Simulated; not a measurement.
# SrC2 (I4/mmm): a soft mode frozen in, part 2 of 2

Wanted: the energy along a soft mode of SrC2 (I4/mmm) and the structure at the end.

DFT LDA, scalar-relativistic, plane waves, PAW.

So far, highest frequency on the path or at a solved wavevector (cm⁻¹): step 2 (response at finite wavevector) 1898. Also lowest frequency on the path (cm⁻¹): step 2 -130.

## 6. Relaxing from the distorted cell

Starting from the lowest point found, all atoms and the cell are let go, so that strain and other modes of the same symmetry can join in.

File input.yaml:

```yaml
crystal:
  lattice:
    - [-1.9957096244, 1.9957096244, 3.3421580975]
    - [1.9957096244, -1.9957096244, 3.3421580975]
    - [3.9914192488, 3.9914192488, 0.0]
  atoms:
    - { symbol: Sr, position: [0.5, 0.5, 0.5] }
    - { symbol: Sr, position: [0.0, 0.0, 0.0] }
    - { symbol: C, position: [0.9063730015, 0.9063730015, 0.5070862692] }
    - { symbol: C, position: [0.4063730015, 0.4063730015, -0.0070862692] }
    - { symbol: C, position: [0.0936269985, 0.0936269985, 0.4929137308] }
    - { symbol: C, position: [0.5936269985, 0.5936269985, 0.0070862692] }
kpoints:
  mp_grid: { grid: [6, 6, 6] }
hamiltonian:
  xc: lda
scf:
  occupations: { method: fixed }
output:
  forces: true
  stress: true
  eigenvalues: true
relax:
  adjacent_minimum: "off"
  f_tol: 0.002
  max_steps: 120
  cell: { stress_tol: 0.03 }
```

The run is started by

```console
$ dft run input.yaml --threads 4 --pin off --max-ram 7168MiB --backend cpu --events-out ev --progress --plain --runs-dir out
```

Numbers of over 12 decimals in the logs are rounded to 6 here.

The program printed:

```text
[...]
Crystal: 6 atoms, lattice volume = 106.491 Å³
Basis set: ecut = 420 eV, 2085 PW (Γ)
Bands: 24, of which v1, the nominal top of the filled ones, is band 18 counted from 1 (17 counted from 0)
Symmetry: 8 space group operations
[...]
k-points: 52 of 216
[...]
SCF iter   1: F=—  HF=-7859.901596 eV  |F-HF|=—  |Δ(HF+E_count)|=         —  Δρ=6.53e-3  dr2=4.15e-2  ethr=1.77e-3  ⟨swp⟩=5.3  Hψ=5850  notcnv=0  defer=156
[...]
SCF iter   6: F=-7859.886595 eV  HF=-7859.886595 eV  |F-HF|=1.69e-8  |Δ(HF+E_count)|=   2.35e-7  Δρ=5.73e-6  dr2=3.79e-8  ethr=2.78e-10  ⟨swp⟩=16.0  Hψ=9634  notcnv=0
SCF 1 converged in 6 iterations: F = -7859.886595 eV  dr2 = 3.79e-8
[...]
relax step   1: F+E_penalty+E_count = -7859.88659521 eV  Δ(F+E_penalty+E_count) = +0.000e0 eV  max|allowed force component| = 1.951e-1 eV/Å  Δτ_max = 0.0000 Å  P = -0.238 GPa  Ω = 106.491 Å³  (6 SCF iters, dr2 threshold 1.00e-7 eV, accepted)
Crystal: 6 atoms, lattice volume = 106.565 Å³
Basis set: ecut = 420 eV, 2089 PW (Γ)
[...]
iter 1 solved again at ethr=2.14e-5 eV; its pass at ethr=3.10e-3 eV (dr2=7.69e-3 eV) is discarded
[...]
SCF iter   5: F=-7859.889148 eV  HF=-7859.889148 eV  |F-HF|=3.35e-9  |Δ(HF+E_count)|=   1.41e-8  Δρ=5.35e-6  dr2=2.91e-8  ethr=1.67e-9  ⟨swp⟩=5.0  Hψ=4586  notcnv=0
SCF 2 converged in 5 iterations: F = -7859.889148 eV  dr2 = 2.91e-8
relax step   2: F+E_penalty+E_count = -7859.88914836 eV  Δ(F+E_penalty+E_count) = -2.553e-3 eV  max|allowed force component| = 7.147e-2 eV/Å  Δτ_max = 0.0183 Å  P = -0.142 GPa  Ω = 106.565 Å³  energy of the carried Pulay correction = -1.103e-4 eV  (5 SCF iters, dr2 threshold 6.00e-7 eV, accepted)
Crystal: 6 atoms, lattice volume = 105.869 Å³
Basis set: ecut = 420 eV, 2065 PW (Γ)
[...]
SCF iter   6: F=-7859.642219 eV  HF=-7859.642219 eV  |F-HF|=5.72e-8  |Δ(HF+E_count)|=   1.71e-6  Δρ=1.43e-5  dr2=1.36e-7  ethr=8.87e-10  ⟨swp⟩=14.8  Hψ=9610  notcnv=0
SCF 3 converged in 6 iterations: F = -7859.642219 eV  dr2 = 1.36e-7
relax step   3: F+E_penalty+E_count = -7859.64221907 eV  Δ(F+E_penalty+E_count) = +2.469e-1 eV  max|allowed force component| = 3.333e0 eV/Å  Δτ_max = 0.1950 Å  P = -3.817 GPa  Ω = 105.869 Å³  energy of the carried Pulay correction = +9.230e-4 eV  (6 SCF iters, dr2 threshold 3.19e-7 eV, rejected (line search))
[... from here on, the SCF cycles and remarks between the steps are left out ...]
relax step   4: F+E_penalty+E_count = -7859.89043968 eV  Δ(F+E_penalty+E_count) = -1.291e-3 eV  max|allowed force component| = 5.178e-2 eV/Å  Δτ_max = 0.0069 Å  P = +0.123 GPa  Ω = 106.317 Å³  energy of the carried Pulay correction = +2.579e-4 eV  (9 SCF iters, accepted)
relax step   5: F+E_penalty+E_count = -7859.89316349 eV  Δ(F+E_penalty+E_count) = -2.724e-3 eV  max|allowed force component| = 1.945e-1 eV/Å  Δτ_max = 0.0220 Å  P = +0.318 GPa  Ω = 106.249 Å³  energy of the carried Pulay correction = +3.587e-4 eV  (5 SCF iters, dr2 threshold 1.68e-7 eV, accepted)
relax step   6: F+E_penalty+E_count = -7859.89854870 eV  Δ(F+E_penalty+E_count) = -5.385e-3 eV  max|allowed force component| = 1.054e-2 eV/Å  Δτ_max = 0.0482 Å  P = +0.058 GPa  Ω = 106.281 Å³  energy of the carried Pulay correction = +3.105e-4 eV  (5 SCF iters, dr2 threshold 6.00e-7 eV, accepted)
relax step   7: F+E_penalty+E_count = -7859.89886228 eV  Δ(F+E_penalty+E_count) = -3.136e-4 eV  max|allowed force component| = 7.251e-3 eV/Å  Δτ_max = 0.0091 Å  P = +0.045 GPa  Ω = 106.328 Å³  energy of the carried Pulay correction = +2.410e-4 eV  (5 SCF iters, dr2 threshold 8.06e-8 eV, accepted)
relax step   8: F+E_penalty+E_count = -7859.89879628 eV  Δ(F+E_penalty+E_count) = +6.599e-5 eV  max|allowed force component| = 2.507e-3 eV/Å  Δτ_max = 0.0047 Å  P = -0.014 GPa  Ω = 106.475 Å³  energy of the carried Pulay correction = +2.292e-5 eV  (5 SCF iters, dr2 threshold 5.94e-8 eV, accepted)
relax step   9: F+E_penalty+E_count = -7859.89881447 eV  Δ(F+E_penalty+E_count) = -1.819e-5 eV  max|allowed force component| = 1.696e-3 eV/Å  Δτ_max = 0.0003 Å  P = -0.009 GPa  Ω = 106.466 Å³  energy of the carried Pulay correction = +3.653e-5 eV  (4 SCF iters, dr2 threshold 3.68e-9 eV, accepted)
relax step  10: F+E_penalty+E_count = -7859.89901400 eV  Δ(F+E_penalty+E_count) = -1.995e-4 eV  max|allowed force component| = 1.970e-3 eV/Å  Δτ_max = 0.0000 Å  P = -0.004 GPa  Ω = 106.466 Å³  stress off target by 4.24e-2 GPa  SCF on the basis re-selected at this cell (its energy is not comparable with the rows above)  (6 SCF iters)
relax step  11: F+E_penalty+E_count = -7859.89902381 eV  Δ(F+E_penalty+E_count) = -9.806e-6 eV  max|allowed force component| = 2.489e-4 eV/Å  Δτ_max = 0.0015 Å  P = -0.001 GPa  Ω = 106.468 Å³  energy of the carried Pulay correction = -6.229e-6 eV  (5 SCF iters, dr2 threshold 4.49e-9 eV, accepted)
[...]
SCF iter   6: F=-7859.899036 eV  HF=-7859.899036 eV  |F-HF|=5.46e-12  |Δ(HF+E_count)|=  3.64e-12  Δρ=5.85e-8  dr2=3.24e-12  ethr=1.00e-12  ⟨swp⟩=6.2  Hψ=5627  notcnv=0
SCF 12 converged in 6 iterations: F = -7859.899036 eV  dr2 = 3.24e-12
relax step  12: F+E_penalty+E_count = -7859.89903603 eV  Δ(F+E_penalty+E_count) = -1.222e-5 eV  max|allowed force component| = 2.731e-4 eV/Å  Δτ_max = 0.0000 Å  P = -0.000 GPa  Ω = 106.468 Å³  stress off target by 3.41e-3 GPa  SCF on the basis re-selected at this cell (its energy is not comparable with the rows above)  (6 SCF iters)
[...]
SCF converged after 6 iterations
Free energy (F): -7859.899036 eV
[...]
Internal energy: -7859.899036 eV  (E = F + TS)
E sigma→0 (E₀):  -7859.899036 eV
Fermi energy:    4.929163 eV
[...]
--- Forces (eV/Å), atoms counted from 1 ---
  atom   1  Sr    -0.00000000    -0.00000000     0.00000000
  atom   2  Sr    -0.00000000    -0.00000000    -0.00000000
  atom   3  C      0.00019502     0.00019502    -0.00027314
  atom   4  C     -0.00019502    -0.00019502    -0.00027314
  atom   5  C     -0.00019502    -0.00019502     0.00027314
  atom   6  C      0.00019502     0.00019502     0.00027314
  max |Σ_I F_I| component: 2.78e-17 eV/Å
--- Stress (GPa, compression-positive) ---
        0.000232       0.003175      -0.000000
        0.003175       0.000232       0.000000
        0.000000       0.000000      -0.001837
  P = ⅓ Tr σ = -0.0005 GPa (-0.005 kbar)
--- Band table (eV; the first three rows and the last of 52) ---
  k-point 0: bands = [... 14 lower, 3.8830, 4.1753, 4.1860, 4.2057, 6.3945, 8.4266, 8.4944, 9.5112, ... 2 higher]
  k-point 1: bands = [... 14 lower, 3.8849, 4.0285, 4.1524, 4.1557, 6.4974, 8.2258, 8.7669, 9.7782, ... 2 higher]
  k-point 2: bands = [... 14 lower, 3.8658, 3.9012, 4.0423, 4.0483, 6.7895, 7.7558, 9.4857, 10.5193, ... 2 higher]
  k-point 51: bands = [... 14 lower, 3.3613, 3.3613, 4.6917, 4.6917, 9.1873, 9.1873, 10.2546, 10.2546, ... 2 higher]
--- Relaxed structure (10 steps of the walk, 9 accepted, 2 SCFs on fresh bases) ---
  F+E_penalty+E_count = -7859.89903603 eV   max|allowed force component| = 2.731e-4 eV/Å   (the final SCF, on the basis selected at the relaxed cell)
  cell:  # Å, volume = 106.4682 Å³
    - [-1.986206, 1.986206, 3.320016]
    - [1.986206, -1.986206, 3.320016]
    - [4.036412, 4.036412, 0.0]
  atoms:
    - { symbol: Sr, position: [0.500000, 0.500000, 0.5] }
    - { symbol: Sr, position: [0, 0, 0] }
    - { symbol: C, position: [0.908549, 0.908549, 0.526557] }
    - { symbol: C, position: [0.408549, 0.408549, -0.026557] }
    - { symbol: C, position: [0.091451, 0.091451, 0.473443] }
    - { symbol: C, position: [0.591451, 0.591451, 0.026557] }
```

Elapsed: 24 s, on 4 threads of Arm Neoverse V1, shared host; peak memory 0.44 GiB.

Step by step:

| step | energy less that of the first step (eV) | largest force component (eV/Å) | pressure (GPa) | volume (Å³) |
| --- | --- | --- | --- | --- |
| 1 | 0.0000 | 0.1951 | -0.24 | 106.49 |
| 2 | -0.0026 | 0.0715 | -0.14 | 106.57 |
| 3 | 0.2444 | 3.3333 | -3.82 | 105.87 |
| 4 | -0.0038 | 0.0518 | 0.12 | 106.32 |
| 5 | -0.0066 | 0.1945 | 0.32 | 106.25 |
| 6 | -0.0120 | 0.0105 | 0.06 | 106.28 |
| 7 | -0.0123 | 0.0073 | 0.04 | 106.33 |
| 8 | -0.0122 | 0.0025 | -0.01 | 106.48 |
| 9 | -0.0122 | 0.0017 | -0.01 | 106.47 |
| 10* | -0.0124 | 0.0020 | 0.00 | 106.47 |
| 11 | -0.0124 | 0.0002 | 0.00 | 106.47 |
| 12* | -0.0124 | 0.0003 | 0.00 | 106.47 |

Relaxation steps marked * repeat the geometry before them on a plane-wave basis chosen anew for their cell, so energy and pressure can jump there. Relaxation step 3 was tried and not accepted.

The run keeps the 8 symmetry operations that it works with, so distortions that break them were not tested.

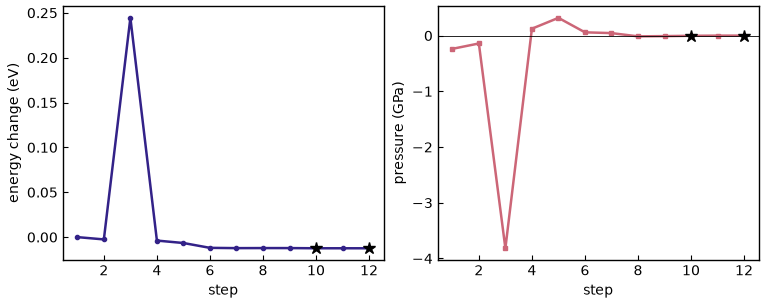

Energy and pressure along the relaxation. Stars mark steps on a basis chosen anew.

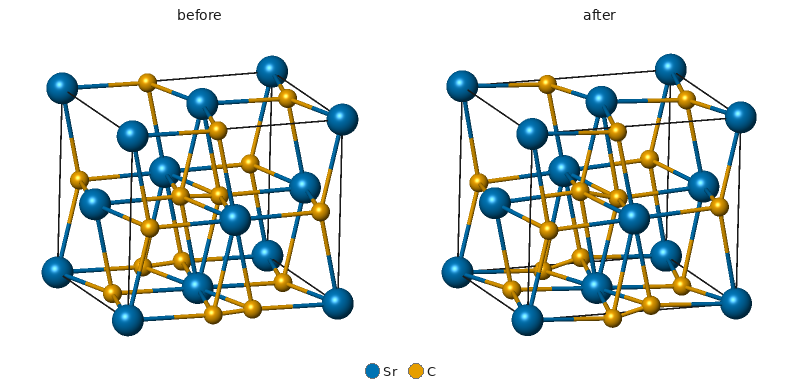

The structure before and after the relaxation, drawn at the same scale.

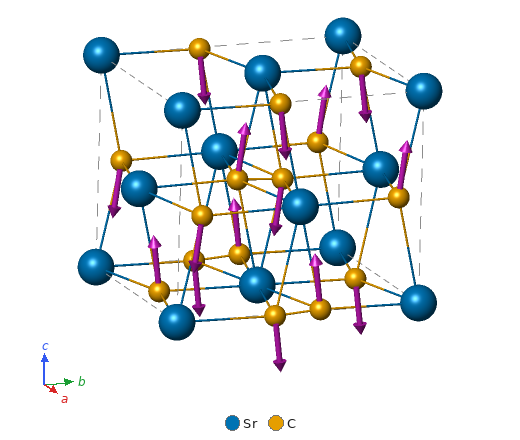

Displacements in the relaxation, exaggerated, measured against the changing cell; the longest in the cell stands for 0.11 Å. Some periodic images of atoms are drawn too.

| conventional cell, symmetrised | before | after | change |
| --- | --- | --- | --- |
| a (Å) | 5.645 | 5.618 | -0.5 % |
| b (Å) | 6.684 | 6.640 | -0.7 % |
| c (Å) | 5.645 | 5.708 | +1.1 % |
| volume (Å³/atom) | 17.75 | 17.74 | -0.0 % |

The atoms that moved most (Å, as changes of fractional coordinates times the final cell):

| atom | dx | dy | dz | length |
| --- | --- | --- | --- | --- |
| C6 | 0.079 | 0.079 | -0.014 | 0.112 |
| C4 | -0.079 | -0.079 | 0.014 | 0.112 |
| C5 | -0.079 | -0.079 | -0.014 | 0.112 |
| C3 | 0.079 | 0.079 | 0.014 | 0.112 |

The relaxed structure:

```xyz
6
Lattice="-1.9862 1.9862 3.3200 1.9862 -1.9862 3.3200 4.0364 4.0364 0.0000" Properties=species:S:1:pos:R:3 pbc="T T T"
Sr    2.0182    2.0182    3.3200
Sr    0.0000    0.0000    0.0000
C     2.1254    2.1254    6.0328
C    -0.1072   -0.1072    2.7128
C     1.9110    1.9110    0.6072
C     0.1072    0.1072    3.9273
```

This step gave:

* pressure: -4.57e-4 GPa
* gap on the k-mesh: 1.465 eV
* volume per atom: 17.74 Å³

The distorted start has space group Cmce; the relaxation ends in Cmce.

## 7. The new phase in its own primitive cell

The relaxed structure is symmetrised, reduced to its primitive cell and relaxed tightly, as its phonons need.

File input.yaml:

```yaml
crystal:
  lattice:
    - [2.808919194, -3.3200158858, 0.0]
    - [2.808919194, 3.3200158858, 0.0]
    - [0.0, 0.0, 5.7083483647]
  atoms:
    - { symbol: Sr, position: [0.5, 0.5, 0.5] }
    - { symbol: Sr, position: [0.0, 0.0, 0.0] }
    - { symbol: C, position: [0.0914505604, 0.9085494396, 0.5265574841] }
    - { symbol: C, position: [0.5914505604, 0.4085494396, 0.9734425159] }
    - { symbol: C, position: [0.9085494396, 0.0914505604, 0.4734425159] }
    - { symbol: C, position: [0.4085494396, 0.5914505604, 0.0265574841] }
kpoints:
  mp_grid: { grid: [6, 6, 6] }
hamiltonian:
  xc: lda
scf:
  occupations: { method: fixed }
output:
  forces: true
  stress: true
  eigenvalues: true
relax:
  adjacent_minimum: "off"
  f_tol: 0.001
  max_steps: 60
  cell: { stress_tol: 0.01 }
```

The program printed:

```text
[...]
Crystal: 6 atoms, lattice volume = 106.468 Å³
Basis set: ecut = 420 eV, 2073 PW (Γ)
Bands: 24, of which v1, the nominal top of the filled ones, is band 18 counted from 1 (17 counted from 0)
Symmetry: 8 space group operations
[...]
k-points: 52 of 216
[...]
- [2.808919194, -3.3200158858, 0.0]
    - [2.808919194, 3.3200158858, 0.0]
    - [0.0, 0.0, 5.7083483647]
  atoms:
    - { symbol: Sr, position: [0.5, 0.5, 0.5] }
    - { symbol: Sr, position: [0.0, 0.0, 0.0] }
    - { symbol: C, position: [0.091451, 0.9085494396, 0.5265574841] }
    - { symbol: C, position: [0.5914505604, 0.4085494396, 0.9734425159] }
    - { symbol: C, position: [0.9085494396, 0.091451, 0.4734425159] }
    - { symbol: C, position: [0.4085494396, 0.5914505604, 0.0265574841] }
[key lines of the parts left out:]
SCF converged after 5 iterations
Free energy (F): -7859.899036 eV
Fermi energy:    4.929163 eV
P = ⅓ Tr σ = -0.0005 GPa (-0.005 kbar)
```

It took 4.4 s on 4 threads; peak memory 0.43 GiB.

Little changed from the start: no atom moved by 0.005 Å and no cell edge by 0.1 %.

Numbers from this step:

```
pressure           : -4.58e-4 GPa
direct gap on mesh : 2.189 eV
```

The largest force component left is 0.28 meV/Å and the pressure is 0.000 GPa, within the tolerances set. The cell now holds 17.74 Å³/atom.

## 8. The phases reached

The phases reached along the modes that were followed are set side by side.

Energies are those of the first relaxation, on the mesh of the frozen mode; space group, volume and gap are those of the last relaxation. Phases, by row:

| mode frozen in | space group | energy from parent (meV/atom) | volume (Å³/atom) | gap on mesh (eV) | lowest zone-centre optical mode (cm⁻¹) | largest shift (Å) |
| --- | --- | --- | --- | --- | --- | --- |
| parent | I4/mmm | 0 | 17.75 | 1.276 | – | – |
| q = (0, 0, -0.5), 130i cm⁻¹ | Cmce | -2.36 | 17.74 | 1.465 | – | 0.152 |

## 9. Outcome

```
unstable mode of the parent                                                      : q = (0, 0, -0.5), 130i cm⁻¹
depth at the lowest point sampled                                                : 0.29 meV/atom
largest atomic shift at that point                                               : 0.04 Å
space group reached (within 0.01 Å)                                              : Cmce
energy gained over the parent (first relaxation, on the mesh of the frozen mode) : 2.36 meV/atom
volume per atom, phase reached                                                   : 17.7 Å³
gap on the k-mesh, phase reached                                                 : 1.47 eV
```

In words: Along this mode the structure falls into Cmce, 2.36 meV/atom below the parent. At the parent's cell the well is 0.29 meV/atom deep on the steps tried, with its lowest point at a shift of 0.04 Å. Relaxing atoms and cell changes the gain by +2.07 meV/atom against the lowest step (energies at zero smearing). Most of the total comes from this relaxation. The modes of the phase reached were not computed on this path. How so shallow a well moves with the k mesh was not tested. Each path keeps the symmetry of its pattern, so a lower phase may lie along a pattern not tried. The q mesh stands for a supercell only 8.0 Å across, so branches between the solved wavevectors are rough. The program warns that the interpolation holds no quadrupole term, so branches close to Γ can be off in this crystal.

[Logs are printed without paths, hosts, clocks, repeated set-up lines and the standing remarks that a program may print on its own settings, such as how far it seeks lower states.]

[Hosts, paths, dates, database ids (printed as entryN), source tags and the programs' standing remarks are cut or masked in the printed files.]
